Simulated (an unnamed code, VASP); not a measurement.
# Cross-check of ZnSe (Stilleite) between VASP and the unnamed code

One calculation is typed for both programs; each brings its own data sets and cutoff. How far apart do they land? The cell comes out of the VASP series on this material, whose earlier steps may have relaxed, scaled or displaced it; both programs get it as it stands.

Method: plane waves, with VASP 6.6.1 beside it; relaxation of cell and atoms at LDA and single point at HSE06, in the unnamed code.

## Step 1: The starting structure

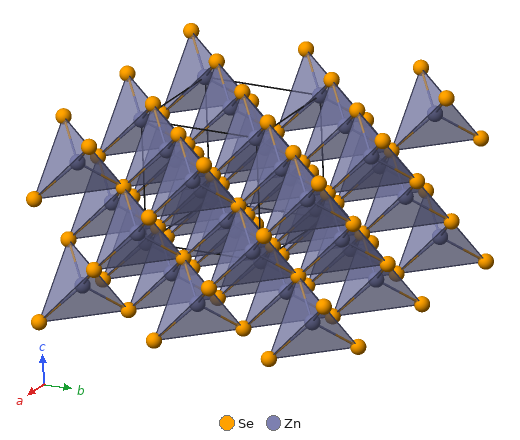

The cell as given, slightly off an axis (selenium orange, zinc blue). 2×2×1 cells are drawn. This picture shows the conventional cell, with its axes. Some periodic images of atoms are drawn too.

## Step 2: unnamed code: relaxation of cell and atoms, LDA

The unnamed code runs on its default PAW (the set named soft_2) files.

The relaxed volume is the usual yardstick between codes: its relative difference is about their pressure difference at one cell divided by the bulk modulus.

File input.yaml:

```yaml
crystal:
  lattice:
    - [0.0, 2.7890648799, 2.7890648799]
    - [2.7890648799, 0.0, 2.7890648799]
    - [2.7890648799, 2.7890648799, 0.0]
  atoms:
    - { symbol: Se, position: [0.75, 0.75, 0.75] }
    - { symbol: Zn, position: [0.0, 0.0, 0.0] }
hamiltonian:
  xc: lda
  pseudopotentials: { kind: paw }
kpoints:
  mp_grid: { grid: [6, 6, 6] }
scf:
  occupations: { method: gaussian, width: 0.03 }
relax:
  f_tol: 0.01
  max_steps: 60
  cell: { stress_tol: 0.05 }
output:
  forces: true
  stress: true
  write_density: true
  write_potential: true
  elf: true
  volumetric_format: npy
```

Launch:

```sh
$ dft run input.yaml --threads 4 --pin off --max-ram 9216MiB --backend cpu --events-out ev --progress --plain --runs-dir out
```

Numbers of over 12 decimals in the logs are rounded to 6 here.

The program printed:

```text
Engine: dft, aarch64-unknown-linux-gnu
Pseudopotentials: kind: paw
Pseudopotential: Se, paw, valence charge 16, recommended cutoff 420 eV (normal), Se.paw
Pseudopotential: Zn, paw, valence charge 12, recommended cutoff 420 eV (normal), Zn.paw
Functional definition: SPW92
  exchange = slater_x
  correlation = pw_c
Crystal: 2 atoms, lattice volume = 43.392 Å³
Basis set: ecut = 420 eV, 869 PW (Γ)
Bands: 18, of which v1, the nominal top of the filled ones, is band 14 counted from 1 (13 counted from 0)
Symmetry: 24 space group operations
Space group: F-43m (ITA 216), of the structure as read, at distance tolerance 3.5e-5 Å
k-points: 16 of 216 (time reversal used)
Non-local potential: Se, projectors of the file, l = 0: 2, l = 1: 2, l = 2: 3, l = 3: 1
Non-local potential: Zn, projectors of the file, l = 0: 2, l = 1: 2, l = 2: 3, l = 3: 1
PAW form: soft (Blöchl's): semilocal exchange-correlation on the pseudo side does not see the compensation charge
PAW frozen core: Se, regenerated for the run's functional, and the local potential with it (the file was generated under x = pbe(κ = 0.804, μ = 0.219515), c = pbe(β = 0.066725))
PAW frozen core: Zn, regenerated for the run's functional, and the local potential with it (the file was generated under x = pbe(κ = 0.804, μ = 0.219515), c = pbe(β = 0.066725))
PAW one-centre angular grid: Se, 590 points (default); XC on 64 Gauss nodes
PAW one-centre angular grid: Zn, 590 points (default); XC on 64 Gauss nodes
Initial density: superposition of atomic densities (neutral atoms: chi_scale 0, normalization atom), corrected by the library's trained network
Initial wavefunctions: pseudopotential atomic-orbital guess
Functional: x = slater, c = lda
SCF iter   1: F=—  HF=-8630.845684 eV  |F-HF|=—  |Δ(HF+E_count)|=         —  Δρ=5.24e-3  dr2=6.41e-3  ethr=1.77e-3  ⟨swp⟩=5.8  Hψ=1467  notcnv=0
preconditioner: auto → none  [insulator: Δε(μ)=1.192 eV  Ē_g=12.097 eV  σ=0.030 eV  W_gap=1.00  n_scr=14 (ndim 8)  ℏωp=23.9 eV  f_vac=0.105  D(μ)=0.00/eV (n_scr^D=0)  ε∞_Penn≈4.9]
SCF iter   2: F=—  HF=-8630.843692 eV  |F-HF|=—  |Δ(HF+E_count)|=   1.99e-3  Δρ=1.98e-3  dr2=8.45e-4  ethr=2.29e-5  ⟨swp⟩=2.0  Hψ=608  notcnv=0
SCF iter   3: F=—  HF=-8630.843583 eV  |F-HF|=—  |Δ(HF+E_count)|=   1.10e-4  Δρ=1.44e-3  dr2=3.91e-4  ethr=3.02e-6  ⟨swp⟩=2.0  Hψ=443  notcnv=0
SCF iter   4: F=—  HF=-8630.843475 eV  |F-HF|=—  |Δ(HF+E_count)|=   1.07e-4  Δρ=2.35e-4  dr2=1.94e-5  ethr=1.40e-6  ⟨swp⟩=2.0  Hψ=415  notcnv=0
SCF iter   5: F=—  HF=-8630.843470 eV  |F-HF|=—  |Δ(HF+E_count)|=   5.72e-6  Δρ=1.97e-5  dr2=1.87e-7  ethr=6.93e-8  ⟨swp⟩=2.0  Hψ=421  notcnv=0
SCF iter   6: F=-8630.843470 eV  HF=-8630.843470 eV  |F-HF|=3.16e-8  |Δ(HF+E_count)|=   5.59e-8  Δρ=4.91e-6  dr2=6.53e-9  ethr=3.57e-10  ⟨swp⟩=8.9  Hψ=1894  notcnv=0
SCF 1 converged in 6 iterations: F = -8630.843470 eV  dr2 = 6.53e-9
  Residual-converged pass: ⟨swp⟩=1.1  Hψ=353  notcnv=0  max |occ|·‖R‖ = 7.1e-9 eV (tolerance 1.0e-8 eV)  dr2=6.53e-9  dr2_onsite=3.14e-8  max |Δocc| = 9.1e-192
  greatest PAW one-centre occupation: 1.000 electrons in one spin orbital (limit 2), on the Se atom at site 0 (counted from 0), in its partial waves of l = 2
relax step   1: F+E_penalty+E_count = -8630.84346967 eV  Δ(F+E_penalty+E_count) = +0.000e0 eV  max|allowed force component| = 1.249e-16 eV/Å  Δτ_max = 0.0000 Å  P = -0.379 GPa  Ω = 43.392 Å³  (6 SCF iters, dr2 threshold 1.00e-7 eV, accepted)
[...]
relax step   2: F+E_penalty+E_count = -8630.84377571 eV  Δ(F+E_penalty+E_count) = -3.060e-4 eV  max|allowed force component| = 6.534e-17 eV/Å  Δτ_max = 0.0000 Å  P = -0.103 GPa  Ω = 43.222 Å³  energy of the carried Pulay correction = +5.073e-5 eV  (4 SCF iters, dr2 threshold 2.00e-7 eV, accepted)
[...]
relax step   3: F+E_penalty+E_count = -8630.84381464 eV  Δ(F+E_penalty+E_count) = -3.893e-5 eV  max|allowed force component| = 2.660e-17 eV/Å  Δτ_max = 0.0000 Å  P = +0.001 GPa  Ω = 43.159 Å³  energy of the carried Pulay correction = +6.963e-5 eV  (4 SCF iters, dr2 threshold 2.66e-8 eV, accepted)
[...]
relax step   4: F+E_penalty+E_count = -8630.84376213 eV  Δ(F+E_penalty+E_count) = +5.251e-5 eV  max|allowed force component| = 7.228e-17 eV/Å  Δτ_max = 0.0000 Å  P = +0.001 GPa  Ω = 43.159 Å³  stress off target by 6.36e-4 GPa  SCF on the basis re-selected at this cell (its energy is not comparable with the rows above)  (4 SCF iters)
basis re-selected at this cell: Δ(F+E_penalty+E_count) = +5.251e-5 eV, ΔP = -0.000 GPa vs the last step (what re-selecting the basis moved, of the pressure what is left beyond the Pulay correction that the steps carried, after the strain that the cell walked since its last selection, with what the two solves' SCF thresholds leave and, on support functions, any second-order correction that the steps lacked; it is no m [...]
SCF converged after 4 iterations
Free energy (F): -8630.843762 eV
Harris-Foulkes:  -8630.843762 eV  (|F-HF|=2.00e-11)
Internal energy: -8630.843762 eV  (E = F + TS)
E sigma→0 (E₀):  -8630.843762 eV
Fermi energy:    7.829901 eV
--- Per-component energies (eV) ---
  E_band       = -377.482632
  E_kinetic    = 252.164104
  E_local      = -4323.606082  (includes V_loc(G=0)·N_el)
  E_nonlocal   = 27.357190
  E_hartree    = 2001.717149
  E_xc         = -239.790755
  E_vxc        = -152.897403  (∫ρ·V_xc dr)
  E_paw        = -3582.923163  (= ΣΔE_a)
  E_vpaw       = -183.933563  (= ΣTr[D̂ρ^β])
  E_aug_tail   = -0.000958  (compensation charges beyond the density's cutoff)
  E_ewald      = -2769.535751
  E_core_change = 3.774504  (= ΣΔE_core)
  E_smearing   = -0.000000  (= −TS)
  E_closure    = 0.000000  (closes the sum)
  Σ components = -8630.843762   (vs F -8630.843762, Δ=0.00e0)
--- Forces (eV/Å), atoms counted from 1 ---
  atom   1  Se     0.00000000    -0.00000000    -0.00000000
  atom   2  Zn    -0.00000000     0.00000000     0.00000000
  max |Σ_I F_I| component: 9.60e-17 eV/Å
--- Stress (GPa, compression-positive) ---
        0.000636      -0.000000       0.000000
        0.000000       0.000636       0.000000
        0.000000       0.000000       0.000636
  P = ⅓ Tr σ = 0.0006 GPa (0.006 kbar)
--- Band table (eV; the first three rows and the last of 16) ---
  k-point 0: bands = [... 10 lower, 0.7481, 7.2065, 7.2065, 7.2065, 8.4525, 12.9025, 12.9025, 12.9025]
  k-point 1: bands = [... 10 lower, 0.7458, 5.1661, 6.9255, 6.9255, 9.7441, 13.0077, 13.3339, 13.3339]
  k-point 2: bands = [... 10 lower, 0.7551, 2.8690, 6.4564, 6.4564, 9.8037, 13.6049, 13.6049, 14.7928]
  k-point 15: bands = [... 10 lower, 1.0583, 2.1783, 4.3298, 4.3783, 11.4861, 12.0097, 15.4966, 15.8104]
--- Relaxed structure (3 steps of the walk, 3 accepted, 1 SCFs on fresh bases) ---
  F+E_penalty+E_count = -8630.84376213 eV   max|allowed force component| = 7.228e-17 eV/Å   (the final SCF, on the basis selected at the relaxed cell)
  cell:  # Å, volume = 43.1594 Å³
    - [0, 2.784080, 2.784080]
    - [2.784080, 0, 2.784080]
    - [2.784080, 2.784080, 0]
  atoms:
    - { symbol: Se, position: [0.750000, 0.750000, 0.750000] }
    - { symbol: Zn, position: [0, 0, 0] }
```

Run time: 1.8 s. Hardware: 4 threads of Arm Neoverse V1, shared host; peak memory 0.34 GiB.

## Step 3: VASP: relaxation of cell and atoms, LDA

The same cell, functional (in two slightly different forms), mesh and smearing now go to VASP, with its own data sets and cutoff.

Lines of VASP's logs that name or quote its potential files are left out.

File INCAR:

```
SYSTEM = ZnSe
PREC = Accurate
ENCUT = 450
EDIFF = 1E-06
NELM = 100
ISMEAR = 0
SIGMA = 0.03
LREAL = .FALSE.
ALGO = Normal
GGA = CA
NBANDS = 15
LORBIT = 11
LWAVE = .FALSE.
LCHARG = .FALSE.
KPAR = 8
IBRION = 2
NSW = 50
ISIF = 3
EDIFFG = -0.006
```

File POSCAR:

```
ZnSe
1.0
    0.0000000000      2.7890648799      2.7890648799
    2.7890648799      0.0000000000      2.7890648799
    2.7890648799      2.7890648799      0.0000000000
Se Zn
1 1
Direct
    0.7500000000      0.7500000000      0.7500000000
    0.0000000000      0.0000000000      0.0000000000
```

File KPOINTS:

```
Automatic mesh
0
Gamma
6 6 6
0 0 0
```

Potentials, in the order of the species: Se and Zn (LDA family, release 64).

Launch:

```sh
$ mpirun -np 8 vasp_std
```

The program printed:

```text
[banner, memory and clock lines left out]
running    8 mpi-ranks, on    1 nodes
 distrk:  each k-point on    1 cores,    8 groups
 distr:  one band on    1 cores,    1 groups

 POSCAR found type information on POSCAR SeZn
 POSCAR found :  2 types and       2 ions
|                                                                             |
|           W    W    AA    RRRRR   N    N  II  N    N   GGGG   !!!           |
|           W    W   A  A   R    R  NN   N  II  NN   N  G    G  !!!           |
|           W    W  A    A  R    R  N N  N  II  N N  N  G       !!!           |
|           W WW W  AAAAAA  RRRRR   N  N N  II  N  N N  G  GGG   !            |
|           WW  WW  A    A  R   R   N   NN  II  N   NN  G    G                |
|           W    W  A    A  R    R  N    N  II  N    N   GGGG   !!!           |
|                                                                             |
|     For optimal performance we recommend to set                             |
|       NCORE = 2 up to number-of-cores-per-socket                            |
|     NCORE specifies how many cores store one orbital (NPAR=cpu/NCORE).      |
|     This setting can greatly improve the performance of VASP for DFT.       |
|     The default, NCORE=1 might be grossly inefficient on modern             |
|     multi-core architectures or massively parallel machines. Do your        |
|     Unfortunately you need to use the default for GW and RPA                |
|     calculations (for HF NCORE is supported but not extensively tested      |
|     yet).                                                                   |
|                                                                             |

 LDA part: xc-table for (Slater(with rela. corr.)+CA(PZ))
 , standard interpolation
 POSCAR, INCAR and KPOINTS ok, starting setup
 FFT: planning ... GRIDC
 FFT: planning ... GRID_SOFT
 FFT: planning ... GRID
 WAVECAR not read
 entering main loop
       N       E                     dE             d eps       ncg     rms          rms(c)
DAV:   1     0.831453019407E+02    0.83145E+02   -0.83996E+03   480   0.128E+03
DAV:   2    -0.233265887151E+01   -0.85478E+02   -0.80731E+02   522   0.247E+02
DAV:   3    -0.763292166613E+01   -0.53003E+01   -0.52785E+01   627   0.630E+01
DAV:   4    -0.767845598884E+01   -0.45534E-01   -0.45528E-01   550   0.593E+00
DAV:   5    -0.767870502176E+01   -0.24903E-03   -0.24903E-03   662   0.414E-01    0.523E+00
DAV:   6    -0.739646324944E+01    0.28224E+00   -0.59180E-01   663   0.271E+01    0.395E+00
DAV:   7    -0.737014172788E+01    0.26322E-01   -0.16724E-01   564   0.410E+00    0.163E+00
DAV:   8    -0.736573744592E+01    0.44043E-02   -0.35260E-03   726   0.809E-01    0.429E-01
DAV:   9    -0.736517218086E+01    0.56527E-03   -0.94776E-04   564   0.261E-01    0.598E-02
DAV:  10    -0.736518991557E+01   -0.17735E-04   -0.11681E-04   608   0.111E-01    0.189E-02
DAV:  11    -0.736518276552E+01    0.71500E-05   -0.15481E-05   734   0.617E-02    0.439E-03
DAV:  12    -0.736518280899E+01   -0.43474E-07   -0.25754E-06   571   0.116E-02
   1 F= -.73651828E+01 E0= -.73651828E+01  d E =-.736518E+01
 curvature:   0.00 expect dE= 0.000E+00 dE for cont linesearch  0.000E+00
 trial: gam= 0.00000 g(F)=  0.144E-46 g(S)=  0.529E-04 ort = 0.000E+00 (trialstep = 0.100E+01)
 search vector abs. value=  0.529E-04
 bond charge predicted
       N       E                     dE             d eps       ncg     rms          rms(c)
DAV:   1    -0.736594380786E+01   -0.76104E-03   -0.84482E-03   599   0.188E+00    0.192E-01
DAV:   2    -0.736529939674E+01    0.64441E-03   -0.20487E-03   599   0.126E+00    0.702E-02
DAV:   3    -0.736522106215E+01    0.78335E-04   -0.74202E-05   553   0.966E-02    0.338E-02
DAV:   4    -0.736519968923E+01    0.21373E-04   -0.12712E-05   613   0.498E-02    0.128E-02
DAV:   5    -0.736519705481E+01    0.26344E-05   -0.23372E-06   405   0.279E-02    0.116E-03
DAV:   6    -0.736519711886E+01   -0.64048E-07   -0.97577E-07   293   0.114E-02
   2 F= -.73651971E+01 E0= -.73651971E+01  d E =-.143099E-04
 trial-energy change:   -0.000014  1 .order   -0.000021   -0.000053    0.000011
 step:   0.6954(harm=  0.8221)  dis= 0.00000  next Energy=    -7.365199 (dE=-0.162E-04)
 reached required accuracy - stopping structural energy minimisation
```

Hardware: 8 MPI ranks of Intel Xeon 6975P-C (Granite Rapids), shared host.

OUTCAR, selected parts (step 3):

```text
ion  position               nearest neighbor table
   1  0.750  0.750  0.750-   2 2.42   2 2.42   2 2.42   2 2.42
   2  0.000  0.000  0.000-   1 2.42   1 2.42   1 2.42   1 2.42

  LATTYP: Found a face centered cubic cell.
 ALAT       =     5.5781297598

 Subroutine GETGRP returns: Found 24 space group operations
 (whereof 24 operations were pure point group operations)

The static configuration has the point symmetry T_d .

 Found     16 irreducible k-points:

   k-points           NKPTS =     16   k-points in BZ     NKDIM =     16   number of bands    NBANDS=     15

   dimension x,y,z NGX =    28 NGY =   28 NGZ =   28
   dimension x,y,z NGXF=    56 NGYF=   56 NGZF=   56

   ENCUT  =  450.0 eV  33.07 Ry    5.75 a.u.   6.82  6.82  6.82*2*pi/ulx,y,z

   NELECT =      18.0000    total number of electrons

 k-points in reciprocal lattice and weights: Automatic mesh
   0.00000000  0.00000000  0.00000000       0.005
   0.16666667  0.00000000  0.00000000       0.037
   0.33333333  0.00000000  0.00000000       0.037
   0.50000000  0.00000000  0.00000000       0.019
   0.16666667  0.16666667  0.00000000       0.028
   0.33333333  0.16666667  0.00000000       0.111
   0.50000000  0.16666667  0.00000000       0.111
  -0.33333333  0.16666667  0.00000000       0.111
  -0.16666667  0.16666667  0.00000000       0.056
[...]
-0.33333333  0.33333333  0.16666667       0.111
  -0.33333333  0.50000000  0.16666667       0.056

 average (electrostatic) potential at core
       1 -61.8247       2 -37.8824

 E-fermi :   2.1325

 k-point     1 :       0.0000    0.0000    0.0000
  band No.  band energies     occupation
    ...
      5      -4.5081      2.00000
      6      -4.5081      2.00000
      7       1.9610      2.00000
      8       1.9610      2.00000
      9       1.9610      2.00000
     10       3.2325      0.00000
     11       7.6423      0.00000
     12       7.6423      0.00000
     13       7.6423      0.00000
     14      11.7984      0.00000
    ...

 k-point     2 :       0.1667    0.0000    0.0000
  band No.  band energies     occupation
    ...
      5      -4.5103      2.00000
      6      -4.5103      2.00000
      7      -0.0712      2.00000
      8       1.6810      2.00000
      9       1.6810      2.00000
     10       4.5142      0.00000
     11       7.7571      0.00000
     12       8.0729      0.00000
     13       8.0729      0.00000
     14      12.4229      0.00000
    ...

 k-point     3 :       0.3333    0.0000    0.0000
  band No.  band energies     occupation
    ...
      5      -4.5011      2.00000
      6      -4.5011      2.00000
      7      -2.3653      2.00000
      8       1.2138      2.00000
      9       1.2138      2.00000
     10       4.5692      0.00000
     11       8.3434      0.00000
     12       8.3434      0.00000
     13       9.5492      0.00000
     14      12.2402      0.00000
    ...

  Total        0.0058508      0.0058508      0.0058508      0.0000000     -0.0000000     -0.0000000
  in kB        0.2164565      0.2164565      0.2164565      0.0000000     -0.0000000     -0.0000000
  external PRESSURE =       0.2164565 kB  Pullay stress =       0.0000000 kB

  energy-cutoff  :      450.00
  volume of cell :       43.31
      direct lattice vectors                 reciprocal lattice vectors
    -0.000000000  2.787245990  2.787245990    -0.179388544  0.179388544  0.179388544
     2.787245990  0.000000000  2.787245990     0.179388544 -0.179388544  0.179388544
     2.787245990  2.787245990  0.000000000     0.179388544  0.179388544 -0.179388544

 POSITION                                       TOTAL-FORCE (eV/Angst)
 -----------------------------------------------------------------------------------
      4.18087      4.18087      4.18087        -0.000000     -0.000000     -0.000000
      2.78725      2.78725      0.00000         0.000000      0.000000      0.000000
 -----------------------------------------------------------------------------------
    total drift:                               -0.000001     -0.000001     -0.000001

  FREE ENERGIE OF THE ION-ELECTRON SYSTEM (eV)
  ---------------------------------------------------
  free  energy   TOTEN  =        -7.3651971189 eV

  energy  without entropy=       -7.3651971189  energy(sigma->0) =       -7.36519712

 reached required accuracy - stopping structural energy minimisation

 total charge
# of ion       s       p       d       tot
------------------------------------------
    1        1.439   2.443   0.035   3.916
    2        0.557   0.495   9.789  10.841
--------------------------------------------------
tot          1.996   2.938   9.824  14.757

[... 3 further parts left out ...]
```

CONTCAR:

```
ZnSe
   1.00000000000000
    -0.0000000000000000    2.7872459901329036    2.7872459901329036
     2.7872459901329036    0.0000000000000000    2.7872459901329036
     2.7872459901329036    2.7872459901329036    0.0000000000000000
  Se              Zn
     1     1
Direct
     0.7500000000000000    0.7500000000000000    0.7500000000000000
     0.0000000000000000    0.0000000000000000    1.0000000000000000
```

## Step 4: Comparison

Known differences besides the PAW data sets themselves: the two LDA forms differ slightly; both relaxations stop at a tolerance, which leaves soft axes loose, and VASP keeps its plane-wave basis; the data sets hold 28 valence electrons in the unnamed code (default PAW (the set named soft_2) files) and 18 in VASP; the cutoff is 420 eV in the unnamed code and 450 eV in VASP; the unnamed code makes its cores anew for this functional, VASP keeps those of its LDA data sets; the unnamed code adds a Pulay correction to the stress that steers its cell, VASP none. Total energies have different zeros and are not compared.

Both answers:

```csv
quantity,unnamed code,VASP,difference
volume (Å³),43.16,43.31,-0.34 %
"edge a after relaxation, in the typed setting (Å)",3.937,3.942,-0.11 %
```

The walks stopped with 0.00 GPa left in the unnamed code and 0.02 GPa in VASP; each walk ends within a tolerance, so the volume difference is uncertain by about these residues over the bulk modulus, most in soft cells.

(Continued in part 2 of 2.)

[Lines on the potential files, build, host, timing and source positions are cut from VASP's logs without a mark.]

[Logs are printed without paths, hosts, clocks, repeated set-up lines and the standing remarks that a program may print on its own settings, such as how far it seeks lower states.]

[Hosts, paths, dates, database ids (printed as entryN), source tags and the programs' standing remarks are cut or masked in the printed files.]
